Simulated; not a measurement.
# Structure of Al₂Si₂H₄O₉

Al₂Si₂H₄O₉ in the triclinic space group P1; a = 5.167 Å, b = 5.168 Å, c = 7.335 Å, α = 84.1°, β = 75.1° and γ = 60.2°. Cell and atoms were relaxed with PBEsol.

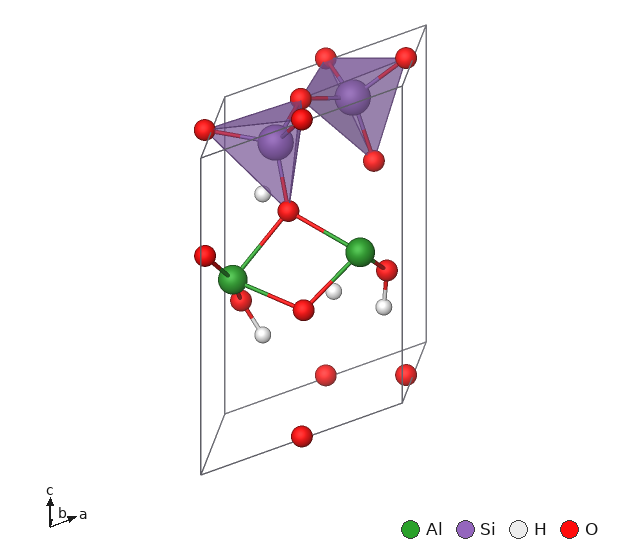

The Si atoms sit inside the shaded polyhedra. The frame is the conventional cell. Atoms beyond the cell are drawn where they complete the neighbours of those inside.

Around each Al lie six O, 1.85–2.03 Å away. Each Si has four O neighbours, 1.61–1.64 Å away, at the corners of a tetrahedron. Each H has one O neighbour, 0.97–0.98 Å away. The SiO₄ tetrahedra share corners with one another. The bonds drawn link the atoms into layers; none run from one layer to the next.

The conventional cell holds 1 formula unit in 164.3 Å³, which makes a density of 2.61 g/cm³. The relaxed cell's volume is 0.7 % smaller than the measured one.

Run time: 79 s on 8 threads of Arm Neoverse V1, shared host (cell relaxation, PBEsol, Al2Si2H4O9, 17 atoms, k-mesh 6×6×4, cutoff 420 eV).
